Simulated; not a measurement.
# Infrared spectrum of TlCl from first principles

TlCl in the cubic space group Pm3̄m, a = 3.693 Å. The modes were computed with LDA by linear response (a plane-wave cutoff of 844 eV and 6 × 6 × 6 k-points). Each line is drawn with a width of 4 cm⁻¹, chosen for the plot; the lines are those of transverse modes, and the longitudinal ones of polar modes lie higher.

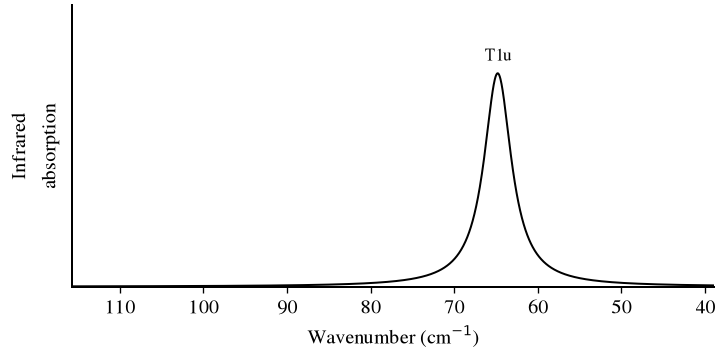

With two atoms in the primitive cell there are 3 optical modes. The two transverse ones lie at 64.8 cm⁻¹; the longitudinal one is lifted by its electric field. The crystal has a centre of inversion, so no mode shows in both spectra. So soft a polar mode, at 65 cm⁻¹, depends strongly on volume and functional: the crystal is close to becoming ferroelectric. The vibrations raise the dielectric constant from 6.32 (electrons alone) to 42.2. By the Lyddane–Sachs–Teller relation the longitudinal partner of the single infrared mode then lies at 168 cm⁻¹.

The lowest polar modes of TlCl at the zone centre depend strongly on volume, functional and k-points, so their values here are no measure of the real ones.

Measured cost: 52 s on 2 threads of AMD EPYC 9R14 (Zen 4), shared host (DFPT phonons and Raman tensors, LDA, TlCl, 2 atoms, k-mesh 6×6×6, cutoff 843.6 eV).
